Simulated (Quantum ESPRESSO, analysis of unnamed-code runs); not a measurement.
# Vibrations at H_i in LiBr (Fm-3m) from displaced atoms (Quantum ESPRESSO)

Aim: the highest vibrational modes at H_i in LiBr (Fm-3m), charge +1, from forces under small displacements. Model: a cell of 54 host atoms with 1 H put in.

Method: Quantum ESPRESSO plane-wave DFT, PBE, GBRV 1.5 PBE potentials; relaxation and finite-displacement force constants of a defect supercell, in Quantum ESPRESSO 7.5.

### 1. Set-up

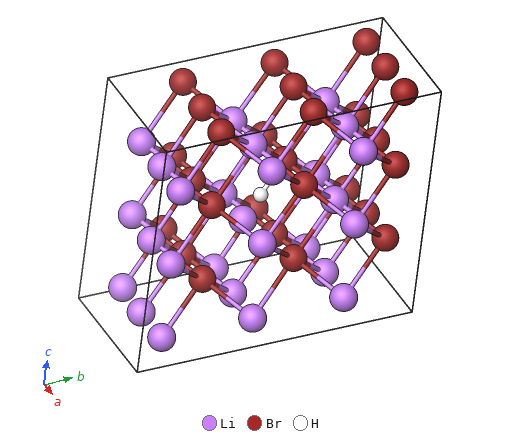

The starting structure, seen slightly off an axis (lithium purple, bromine red, hydrogen white).

The cell holds 55 atoms: 27 Li, 27 Br and 1 H. Cell: a = 11.687 Å, b = 11.687 Å, c = 11.687 Å, α = 60.0°, β = 60.0°, γ = 60.0°. It derives from LiBr. Nearest the centre at fractional (0.598, 0.402, 0.402): H55 at 0.03 Å, Li45 at 1.14 Å, Br28 at 1.62 Å, Br44 at 2.96 Å, Br40 at 2.98 Å, Br26 at 2.98 Å, Br22 at 2.99 Å, Li51 at 3.18 Å. The cell carries charge +1.

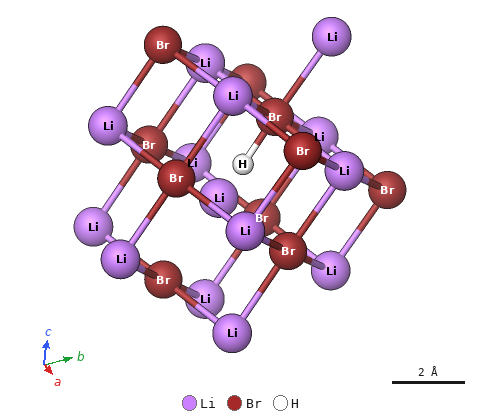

The atoms within 5 Å of the centre.

The host's cell was relaxed beforehand at this level; the supercell's shortest repeat is 11.7 Å, and it is sampled at the zone centre.

### 2. Relaxation

Harmonic modes want a structure without forces; the start is slightly displaced and has no symmetry.

The input, pw.in:

```
&CONTROL
  calculation = 'relax'
  prefix = 'pwscf'
  outdir = './tmp'
  pseudo_dir = './pseudo'
  tprnfor = .true.
  disk_io = 'low'
  nstep = 90
  forc_conv_thr = 0.00047
  etot_conv_thr = 0.0001
/
&SYSTEM
  ibrav = 0
  nat = 55
  ntyp = 3
  ecutwfc = 45
  ecutrho = 360
  nbnd = 143
  occupations = 'smearing'
  smearing = 'fd'
  degauss = 0.00073499
  tot_charge = 1
  nosym = .true.
/
&ELECTRONS
  conv_thr = 6d-08
  electron_maxstep = 100
  mixing_beta = 0.5
/
&IONS
  ion_dynamics = 'bfgs'
/
ATOMIC_SPECIES
Li     6.9400 li_pbe_v1.4.uspp.F.UPF
Br    79.9040 br_pbe_v1.4.uspp.F.UPF
H      1.0080 h_pbe_v1.4.uspp.F.UPF
CELL_PARAMETERS angstrom
   0.0000000000    8.2641210545    8.2641210545
   8.2641210545    0.0000000000    8.2641210545
   8.2641210545    8.2641210545    0.0000000000
ATOMIC_POSITIONS crystal
Li     0.0007650438    0.0013975928    0.0010913500
Br     0.1659973666    0.1684274127    0.1667783503
Li    -0.0018176398    0.0007206136    0.3332137077
Br     0.1657524680    0.1677959313    0.4986479202
Li     0.0007213015   -0.0000816245    0.6660887128
Br     0.1648978376    0.1680903117    0.8338831628
Li     0.0016575920    0.3321783355   -0.0019753499
Br     0.1635230002    0.5003220304    0.1687635567
Li    -0.0005772873    0.3318012348    0.3365188986
Br     0.1652909583    0.4973064203    0.5018229047
Li     0.0013178350    0.3320700471    0.6664553862
Br     0.1668736598    0.5013903700    0.8297862844
Li     0.0022393052    0.6627630806    0.0016167852
Br     0.1685704116    0.8329097413    0.1658006889
Li    -0.0001954342    0.6679622914    0.3328333106
Br     0.1616693466    0.8362344551    0.4998112354
Li     0.0000352153    0.6649692318    0.6643715743
Br     0.1663370396    0.8352928061    0.8335128477
Li     0.3338717344    0.0014872161    0.0023316665
Br     0.5023036047    0.1667962110    0.1659980225
Li     0.3325632757    0.0014357956    0.3327436357
Br     0.5010305872    0.1646199440    0.5011094827
Li     0.3343090394   -0.0007020714    0.6657798107
Br     0.5018778453    0.1659040942    0.8322130647
Li     0.3326581974    0.3352325454   -0.0009541824
Br     0.5000906808    0.4993945453    0.1662982511
Li     0.3310043487    0.3315685451    0.3368622379
Br     0.4980811951    0.4991465137    0.5005531044
Li     0.3317548553    0.3322896042    0.6684186652
Br     0.4978356054    0.4995844821    0.8342503937
Li     0.3330595367    0.6683301361   -0.0014470873
Br     0.4996842276    0.8333235058    0.1664071479
Li     0.3319812599    0.6690824658    0.3324385823
Br     0.5003970129    0.8348870623    0.4984864370
Li     0.3325094122    0.6680802096    0.6643243982
Br     0.5006251980    0.8325147557    0.8339040209
Li     0.6627890095   -0.0012678278    0.0021683217
Br     0.8335153935    0.1675338479    0.1648747787
Li     0.6696942464   -0.0009625633    0.3310052134
Br     0.8331293204    0.1662829243    0.5004914304
Li     0.6668190830    0.0026286855    0.6639405173
Br     0.8349795043    0.1645604882    0.8327695512
Li     0.6668359841    0.3310406936   -0.0008626028
Br     0.8323774923    0.4987783378    0.1683790993
Li     0.6658693919    0.3323719371    0.3335744262
Br     0.8321367681    0.5024549910    0.4994029062
Li     0.6629286663    0.3349338536    0.6703829632
Br     0.8364188220    0.5005345930    0.8332166432
Li     0.6650990807    0.6652073732    0.0013704572
Br     0.8348361348    0.8321148878    0.1696861559
Li     0.6661799881    0.6662661328    0.3319013407
Br     0.8323824394    0.8348445899    0.5000864443
Li     0.6669053637    0.6673986915    0.6671095431
Br     0.8335472228    0.8310907186    0.8322565252
H      0.5963366959    0.4045282721    0.4018975458
K_POINTS gamma
```

Launch:

```console
> OMP_NUM_THREADS=1 mpirun -n 4 pw.x -in pw.in > pw.out
```

What it wrote:

```text
[shortened: banners, details of potentials and solvers, and blank lines are left out]
     gamma-point specific algorithms are used
     bravais-lattice index     =            0
     lattice parameter (alat)  =      22.0857  a.u.
     unit-cell volume          =    7617.5727 (a.u.)^3
     number of atoms/cell      =           55
     number of atomic types    =            3
     number of electrons       =       270.00
     number of Kohn-Sham states=          143
     kinetic-energy cutoff     =      45.0000  Ry
     charge density cutoff     =     360.0000  Ry
     scf convergence threshold =      6.0E-08
     mixing beta               =       0.5000
     number of iterations used =            8  plain     mixing
     energy convergence thresh.=      1.0E-04
     force convergence thresh. =      4.7E-04
     Exchange-correlation=  SLA  PW   PBX  PBC
                           (   1   4   3   4   0   0   0)
     nstep                     =           90
     crystal axes: (cart. coord. in units of alat)
               a(1) = (   0.000000   0.707107   0.707107 )
               a(2) = (   0.707107   0.000000   0.707107 )
               a(3) = (   0.707107   0.707107   0.000000 )
     PseudoPot. # 1 for Li read from file:
     li_pbe_v1.4.uspp.F.UPF
     Pseudo is Ultrasoft, Zval =  3.0
     PseudoPot. # 2 for Br read from file:
     br_pbe_v1.4.uspp.F.UPF
     Pseudo is Ultrasoft + core correction, Zval =  7.0
[...]
PseudoPot. # 3 for H  read from file:
     h_pbe_v1.4.uspp.F.UPF
     Pseudo is Ultrasoft, Zval =  1.0
     atomic species   valence    mass     pseudopotential
     Li                3.00     6.94000     Li( 1.00)
     Br                7.00    79.90400     Br( 1.00)
     H                 1.00     1.00800     H ( 1.00)
     No symmetry found
     site n.     atom                  positions (alat units)
         1        Li     tau(   1) = (   0.0017599   0.0013127   0.0015292  )
         2        Br     tau(   2) = (   0.2370263   0.2353080   0.2364740  )
         3        Li     tau(   3) = (   0.2361272   0.2343324  -0.0007757  )
         4        Br     tau(   4) = (   0.4712470   0.4698020   0.2358543  )
[...]
number of k points=     1  Fermi-Dirac smearing, width (Ry)=  0.0007
                       cart. coord. in units 2pi/alat
        k(    1) = (   0.0000000   0.0000000   0.0000000), wk =   2.0000000
     Dense  grid:   439384 G-vectors     FFT dimensions: ( 135, 135, 135)
     Smooth grid:   155190 G-vectors     FFT dimensions: (  96,  96,  96)
     starting charge     258.8294, renormalised to     270.0000
     Self-consistent Calculation
     iteration #  1     ecut=    45.00 Ry     beta= 0.50
     total energy              =   -1662.67494449 Ry
     estimated scf accuracy    <       0.66164540 Ry
     iteration #  2     ecut=    45.00 Ry     beta= 0.50
     total energy              =   -1662.72058124 Ry
     estimated scf accuracy    <       0.12082616 Ry
     iteration #  3     ecut=    45.00 Ry     beta= 0.50
     total energy              =   -1662.73171219 Ry
     estimated scf accuracy    <       0.01978398 Ry
[...]
estimated scf accuracy    <       0.00000322 Ry
     iteration #  8     ecut=    45.00 Ry     beta= 0.50
     total energy              =   -1662.73690649 Ry
     estimated scf accuracy    <       0.00000046 Ry
     iteration #  9     ecut=    45.00 Ry     beta= 0.50
     total energy              =   -1662.73690681 Ry
     estimated scf accuracy    <       0.00000007 Ry
     iteration # 10     ecut=    45.00 Ry     beta= 0.50
     End of self-consistent calculation
          k = 0.0000 0.0000 0.0000 ( 19391 PWs)   bands (ev):
   -43.9679 -43.0209 -42.7769 -42.7344 -42.7283 -42.7270 -42.3177 -42.3154
   -42.3120 -42.2936 -42.2934 -42.2865 -42.2782 -42.2748 -42.2729 -42.2611
   -42.2604 -42.2599 -42.2499 -42.2463 -42.2365 -42.2356 -42.2338 -42.1978
   -42.1944 -42.1804 -42.1421 -14.4481 -11.3352 -11.1306 -11.1171 -11.1075
[...]
the Fermi energy is     2.7735 ev
!    total energy              =   -1662.73690686 Ry
     estimated scf accuracy    <          5.3E-09 Ry
     smearing contrib. (-TS)   =       0.00000000 Ry
     internal energy E=F+TS    =   -1662.73690686 Ry
     The total energy is F=E-TS. E is the sum of the following terms:
     one-electron contribution =    -235.13506576 Ry
     hartree contribution      =     180.95039765 Ry
     xc contribution           =    -799.79407009 Ry
     ewald contribution        =    -808.75816866 Ry
     convergence has been achieved in  10 iterations
     Forces acting on atoms (cartesian axes, Ry/au):
     atom    1 type  1   force =    -0.00214552   -0.00082357   -0.00098230
     atom    2 type  2   force =    -0.00116611   -0.00011259    0.00050467
     atom    3 type  1   force =    -0.00327616   -0.00241896   -0.00004156
     atom    4 type  2   force =    -0.00080135    0.00174365    0.00003156
[...]
Total force =     0.423186     Total SCF correction =     0.000069
     BFGS Geometry Optimization
     Energy error            =      1.8E-01 Ry
     Gradient error          =      3.1E-01 Ry/Bohr
     number of scf cycles    =   1
     number of bfgs steps    =   0
     energy             new  =   -1662.7369068568 Ry
     new trust radius        =       0.3091820513 bohr
     new conv_thr            =       0.0000000600 Ry
ATOMIC_POSITIONS (crystal)
Li               0.0007759179        0.0013238189        0.0010277399
Br               0.1660472548        0.1684098404        0.1667212529
Li              -0.0017915257        0.0006918381        0.3330327003
Br               0.1658349605        0.1677154594        0.4986770790
[...]
Self-consistent Calculation
[...]
k = 0.0000 0.0000 0.0000 ( 19391 PWs)   bands (ev):
[...]
the Fermi energy is     4.8427 ev
!    total energy              =   -1662.96748465 Ry
[...]
convergence has been achieved in   6 iterations
     Forces acting on atoms (cartesian axes, Ry/au):
[...]
Total force =     0.001685     Total SCF correction =     0.000025
[...]
number of scf cycles    =  73
     number of bfgs steps    =  72
     energy             old  =   -1662.9674707173 Ry
     energy             new  =   -1662.9674846508 Ry
     CASE: energy            _new < energy            _old
     new trust radius        =       0.0155154589 bohr
[...]
ATOMIC_POSITIONS (crystal)
[...]
Self-consistent Calculation
     iteration #  1     ecut=    45.00 Ry     beta= 0.50
     total energy              =   -1662.96749557 Ry
     estimated scf accuracy    <       0.00001435 Ry
     iteration #  2     ecut=    45.00 Ry     beta= 0.50
     total energy              =   -1662.96749762 Ry
     estimated scf accuracy    <       0.00000150 Ry
     iteration #  3     ecut=    45.00 Ry     beta= 0.50
     total energy              =   -1662.96749784 Ry
     estimated scf accuracy    <       0.00000027 Ry
     iteration #  4     ecut=    45.00 Ry     beta= 0.50
     total energy              =   -1662.96749788 Ry
     estimated scf accuracy    <       0.00000003 Ry
     iteration #  5     ecut=    45.00 Ry     beta= 0.50
     total energy              =   -1662.96749789 Ry
     estimated scf accuracy    <          2.2E-09 Ry
     iteration #  6     ecut=    45.00 Ry     beta= 0.50
     End of self-consistent calculation
          k = 0.0000 0.0000 0.0000 ( 19391 PWs)   bands (ev):
   -42.4758 -42.4687 -42.4431 -42.4428 -42.4370 -42.4346 -42.3923 -42.3738
   -42.3716 -42.3688 -42.3674 -42.3577 -42.3549 -42.3543 -42.3538 -42.3535
   -42.3503 -42.3295 -42.3289 -42.3283 -42.3279 -42.3270 -42.3261 -42.3257
   -42.3233 -42.2889 -42.2833 -12.2581 -11.5815 -11.3516 -11.1115 -11.0891
[...]
the Fermi energy is     4.8430 ev
!    total energy              =   -1662.96749790 Ry
     estimated scf accuracy    <          2.6E-10 Ry
     smearing contrib. (-TS)   =       0.00000000 Ry
     internal energy E=F+TS    =   -1662.96749790 Ry
     The total energy is F=E-TS. E is the sum of the following terms:
     one-electron contribution =    -236.97219490 Ry
     hartree contribution      =     182.05351385 Ry
     xc contribution           =    -799.91108524 Ry
     ewald contribution        =    -808.13773161 Ry
     convergence has been achieved in   6 iterations
     Forces acting on atoms (cartesian axes, Ry/au):
     atom    1 type  1   force =     0.00000844   -0.00002866   -0.00015183
     atom    2 type  2   force =     0.00004746   -0.00008517   -0.00003918
     atom    3 type  1   force =    -0.00014521   -0.00006828    0.00000133
     atom    4 type  2   force =     0.00002652   -0.00007857   -0.00003305
[...]
Total force =     0.001658     Total SCF correction =     0.000028
     Energy error            =      1.3E-05 Ry
     Gradient error          =      4.6E-04 Ry/Bohr
     bfgs converged in  74 scf cycles and  73 bfgs steps
     (criteria: energy <  1.0E-04 Ry, force <  4.7E-04 Ry/Bohr)
     End of BFGS Geometry Optimization
     Final energy             =   -1662.9674978957 Ry
Begin final coordinates
ATOMIC_POSITIONS (crystal)
Li              -0.0005584647       -0.0017873155        0.0004757851
Br               0.1588891437        0.1704618539        0.1656253625
Li               0.0009178454       -0.0055335287        0.3373665136
Br               0.1641165757        0.1660076518        0.5000060239
[...]
End final coordinates
   JOB DONE.
```

The job ended after 48 min (4 MPI ranks of Arm Neoverse V1, shared host; peak memory 2.4 GiB; 3.2 h of CPU time).

Step by step (22 of 74):

| step | energy less that of the first step (eV) |
| --- | --- |
| 0 | 0.0000 |
| 3 | -2.0776 |
| 7 | -2.5644 |
| 10 | -2.6586 |
| 14 | -2.6979 |
| 17 | -2.7074 |
| 21 | -2.7372 |
| 24 | -2.7778 |
| 28 | -2.8522 |
| 31 | -2.9166 |
| 35 | -3.0372 |
| 38 | -3.0738 |
| 42 | -3.1147 |
| 45 | -3.1214 |
| 49 | -3.1284 |
| 52 | -3.1310 |
| 56 | -3.1330 |
| 59 | -3.1341 |
| 63 | -3.1350 |
| 66 | -3.1362 |
| 70 | -3.1368 |
| 73 | -3.1374 |

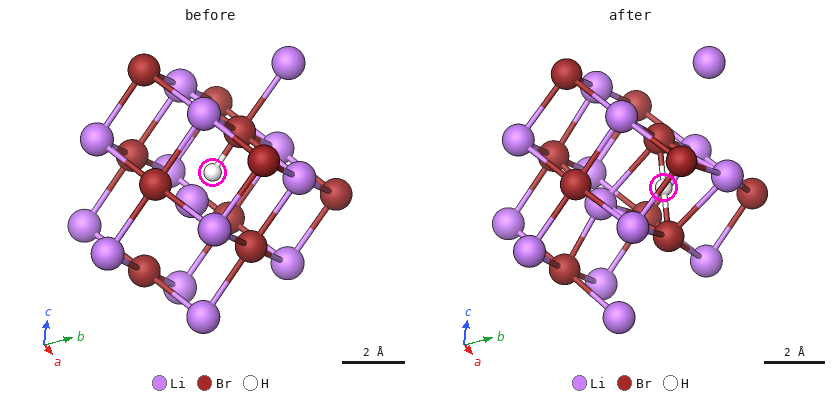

Before and after: the atoms that start within 5 Å of the centre. H55, which moves most, is ringed if it is among them. Bonds to atoms that aren't drawn are left out.

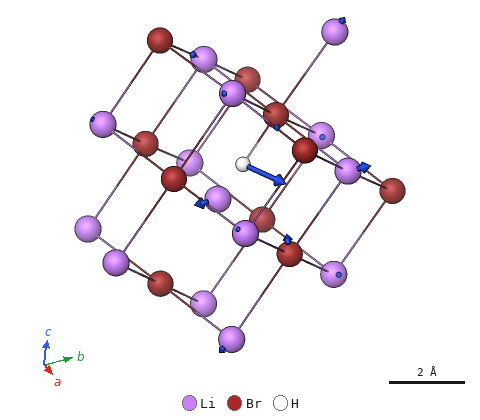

Displacements in the relaxation near the centre, scaled; the longest in the cell stands for 1.32 Å.

The atoms that moved most (Å):

```csv
atom,dx,dy,dz,length
H55,0.264,0.018,1.298,1.324
Li45,-0.318,0.001,-0.298,0.436
Li51,0.298,0.012,0.294,0.419
Br44,0.202,-0.007,-0.226,0.303
Li13,0.022,-0.035,0.224,0.228
Li7,-0.216,-0.001,-0.037,0.219
Li35,0.204,0.022,0.008,0.206
Li29,-0.045,-0.004,-0.200,0.205
```

First to last step the energy falls by 3.137 eV; the largest move, 1.32 Å, is that of H55.

### 3. Displaced atoms

Forces at +u and −u give one row of force constants by a central difference; the threshold is tighter, since small differences of forces are read.

3 atoms, the light atom and those nearest to it (Br28, Br44 and H55) are moved by ±0.015 Å along x, y and z, one at a time: 18 runs. The first:

The input, pw.in:

```
&CONTROL
  calculation = 'scf'
  prefix = 'pwscf'
  outdir = './tmp'
  pseudo_dir = './pseudo'
  tprnfor = .true.
  disk_io = 'low'
/
&SYSTEM
  ibrav = 0
  nat = 55
  ntyp = 3
  ecutwfc = 45
  ecutrho = 360
  nbnd = 143
  occupations = 'smearing'
  smearing = 'fd'
  degauss = 0.00073499
  tot_charge = 1
  nosym = .true.
/
&ELECTRONS
  conv_thr = 1d-09
  electron_maxstep = 100
  mixing_beta = 0.5
  startingpot = 'file'
  startingwfc = 'file'
/
ATOMIC_SPECIES
Li     6.9400 li_pbe_v1.4.uspp.F.UPF
Br    79.9040 br_pbe_v1.4.uspp.F.UPF
H      1.0080 h_pbe_v1.4.uspp.F.UPF
CELL_PARAMETERS angstrom
   0.0000000000    8.2641210545    8.2641210545
   8.2641210545    0.0000000000    8.2641210545
   8.2641210545    8.2641210545    0.0000000000
ATOMIC_POSITIONS crystal
Li    -0.0005584647   -0.0017873155    0.0004757851
Br     0.1588891437    0.1704618539    0.1656253625
[... 23 atom lines left out ...]
Br     0.4974986962    0.4950670173    0.1685680052
[... 1 atom line left out ...]
Br     0.5135033423    0.4994204634    0.4868238887
[... 11 atom lines left out ...]
Br     0.8311690199    0.1613489899    0.5023180623
[... 3 atom lines left out ...]
Br     0.8060201621    0.4977838084    0.1938300697
Li     0.6671612688    0.2950211164    0.3324215113
[... 9 atom lines left out ...]
H      0.6599202364    0.4979518317    0.3404379280
K_POINTS gamma
```

What it wrote:

```text
[shortened: banners, details of potentials and solvers, and blank lines are left out]
[banner, memory and clock lines left out]
     gamma-point specific algorithms are used
     bravais-lattice index     =            0
     lattice parameter (alat)  =      22.0857  a.u.
     unit-cell volume          =    7617.5727 (a.u.)^3
     number of atoms/cell      =           55
     number of atomic types    =            3
     number of electrons       =       270.00
     number of Kohn-Sham states=          143
     kinetic-energy cutoff     =      45.0000  Ry
     charge density cutoff     =     360.0000  Ry
     scf convergence threshold =      1.0E-09
     mixing beta               =       0.5000
     number of iterations used =            8  plain     mixing
     Exchange-correlation=  SLA  PW   PBX  PBC
                           (   1   4   3   4   0   0   0)
     crystal axes: (cart. coord. in units of alat)
               a(1) = (   0.000000   0.707107   0.707107 )
[...]
The initial density is read from file :
     ./tmp/pwscf.save/charge-density
     Self-consistent Calculation
     iteration #  1     ecut=    45.00 Ry     beta= 0.50
     total energy              =   -1662.96438212 Ry
     estimated scf accuracy    <       0.01137888 Ry
     iteration #  2     ecut=    45.00 Ry     beta= 0.50
[...]
total energy              =   -1662.96744755 Ry
     estimated scf accuracy    <       0.00000001 Ry
     iteration #  9     ecut=    45.00 Ry     beta= 0.50
[...]
k = 0.0000 0.0000 0.0000 ( 19391 PWs)   bands (ev):
   -42.4810 -42.4673 -42.4398 -42.4390 -42.4376 -42.4367 -42.3921 -42.3763
[...]
the Fermi energy is     4.8433 ev
!    total energy              =   -1662.96744755 Ry
     estimated scf accuracy    <          3.7E-10 Ry
[...]
convergence has been achieved in   9 iterations
     Forces acting on atoms (cartesian axes, Ry/au):
     atom    1 type  1   force =    -0.00001519   -0.00002843   -0.00014037
[...]
Total force =     0.004435     Total SCF correction =     0.000025
```

The job ended after 43 s (4 MPI ranks; peak memory 2.2 GiB; 2.9 min of CPU time).

Force on H55 when it is itself moved (eV/Å):

```csv
move,Fx,Fy,Fz
−x,0.0483,-0.0034,-0.0164
+x,-0.0407,-0.0034,0.0076
−y,0.0039,0.0196,-0.0045
+y,0.0039,-0.0263,-0.0045
−z,-0.0082,-0.0034,0.0397
+z,0.0158,-0.0034,-0.0486
```

The 18 runs took 13 min together.

### 4. The modes

The force constants among the moved atoms are symmetrised, corrected on the diagonal by the sum over all atoms, weighted by the masses and diagonalised.

Frequencies (cm⁻¹): 42, 65, 66, 70, 74, 205, 644, 764, 1010.

The highest, neighbours within 1.3 cm⁻¹ together:

```csv
mode (cm⁻¹),modes,mostly on,share
1010,1,H55,0.99
764,1,H55,1.00
644,1,H55,0.99
205,1,2 Br atoms,1.00
74,1,2 Br atoms,1.00
70,1,Br44,0.92
65,2,2 Br atoms,1.00
42,1,2 Br atoms,0.99
```

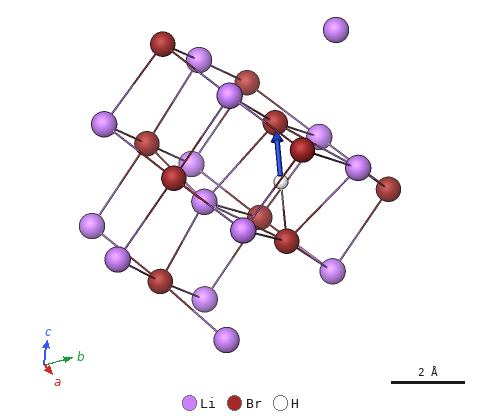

Displacements in the mode at 1010 cm⁻¹; arrows are exaggerated. Bonds to atoms that aren't drawn are left out.

With one mass changed (modes that lie mostly on that atom and can be followed):

```
atom  new mass (u)  mode (cm⁻¹)  with the new mass (cm⁻¹)  old over new
 H55         2.014         1010                       718         1.408
 H55         2.014          764                       541         1.411
 H55         2.014          644                       457         1.410
```

### 5. Summary of results

```json
{
 "atoms displaced": "3",
 "highest modes": "1010, 764, 644, 205 cm⁻¹",
 "highest mode lies on": "H55, share 0.99"
}
```

In words: The highest mode lies at 1010 cm⁻¹, with a share of 0.99 on H55. In the relaxed cell the nearest neighbours of H55 are Br28 at 1.70 Å, Br44 at 1.71 Å and Li51 at 2.37 Å. A mass of 2.01 u on H55 moves the 1010 cm⁻¹ mode to 718 cm⁻¹, a ratio of 1.408 against 1.414 for the atom alone on a fixed wall. The host's spectrum isn't part of this session; modes inside it are discrete here only because the other atoms are held. The runs told in this session's steps took 61 min of wall time together, on 4 MPI ranks. Limits: harmonic modes at zero temperature, one cell at the zone centre, and PBE's own bond lengths, which move frequencies by a few per cent; hydrogen in a bridge or a short hydrogen bond is strongly anharmonic, and modes on the outer displaced atoms depend on the cut.

[Logs are printed without paths, hosts, clocks, repeated set-up lines and the standing remarks that a program may print on its own settings, such as how far it seeks lower states.]

[Hosts, paths, dates, database ids (printed as entryN), source tags and the programs' standing remarks are cut or masked in the printed files.]
